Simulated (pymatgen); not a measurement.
# BiCl₃ seen with X-rays and with neutrons

BiCl₃ (space group Pna2₁, No. 33), with a = 7.670 Å, b = 6.280 Å and c = 9.160 Å. The two patterns below are simulations from the same structure, for Cu Kα₁ radiation (1.5406 Å) and neutrons of 2.0775 Å (without magnetic scattering). The axis Q = 4π sin θ/λ doesn’t depend on the wavelength, so lines of the same planes stand at the same place.

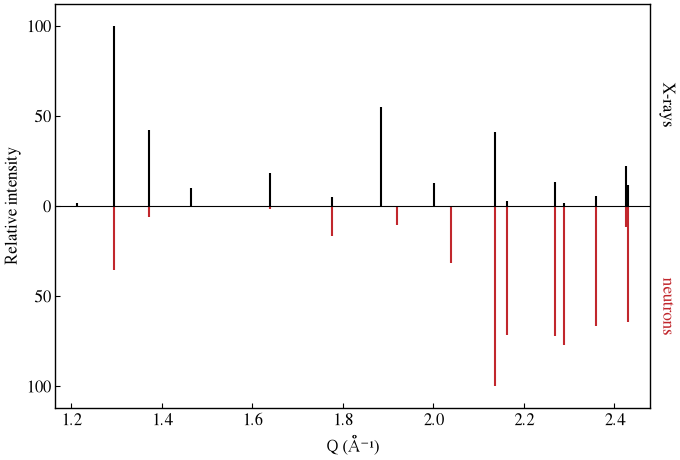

In the range that both cover, (110) (d = 4.859 Å) is the strongest line with X-rays and (202) (d = 2.940 Å) with neutrons. (013) goes from 2 % with X-rays to 77 % with neutrons. (110) goes from 100 % with X-rays to 36 % with neutrons. X-rays scatter from electrons, so Bi with 83 of them outweighs Cl with 17, and the atoms' scattering falls off towards high Q. Neutrons scatter from nuclei, without such a fall-off, and with scattering lengths that have nothing to do with the number of electrons: 8.5 fm for Bi and 9.6 fm for Cl. The X-ray pattern was computed with the atoms at rest, the neutron pattern with B factors of 0.2 to 0.4 Å². Both patterns are scaled to their strongest line in the range shown; lines under about 0.5 % are missing.

Wall times of the underlying runs (pymatgen, BiCl3), all on 1 thread of Arm Neoverse V1, shared host:

| run | wall time |
| --- | --- |
| X-ray powder pattern | 1.4 s |
| neutron powder pattern | 1.4 s |
